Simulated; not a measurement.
# How the atoms of SiO₂ vibrate

Quartz (SiO₂), trigonal, space group P3₁21 (No. 152), a = 4.917 Å and c = 5.423 Å. The arrows show how the atoms move in three of the vibrations at the zone centre; half a period later all arrows turn round. Modes computed with PBE+D3(BJ) by linear response (a plane-wave cutoff of 420 eV and 6 × 6 × 4 k-points), at the computed lattice constants.

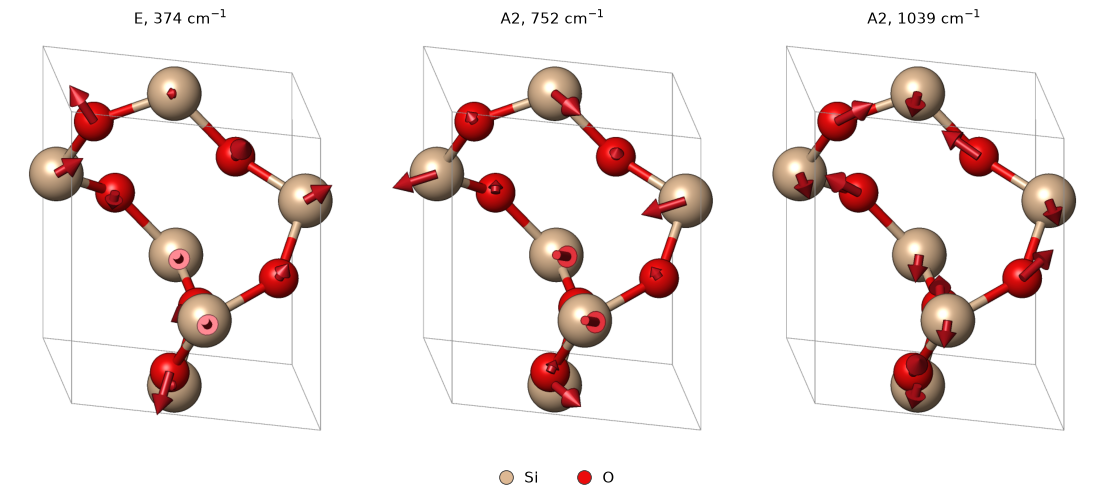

- The E mode at 374 cm⁻¹ is twofold, so the motion can also point elsewhere; in it O has 68 % of the kinetic energy. It absorbs infrared light.
- The A2 mode at 752 cm⁻¹: Si has 91 % of the kinetic energy. It absorbs infrared light.
- The A2 mode at 1039 cm⁻¹: O has 75 % of the kinetic energy. It absorbs infrared light.
- For polar vibrations these are the transverse frequencies; the longitudinal partner, which the crystal's own electric field lifts, lies higher.

Measured cost: 2.7 min on 4 threads of Intel Xeon at 2.50GHz (Skylake/Cascade Lake), shared host (DFPT phonons, PBE+D3(BJ), SiO2, 9 atoms, k-mesh 6×6×4, cutoff 420 eV).
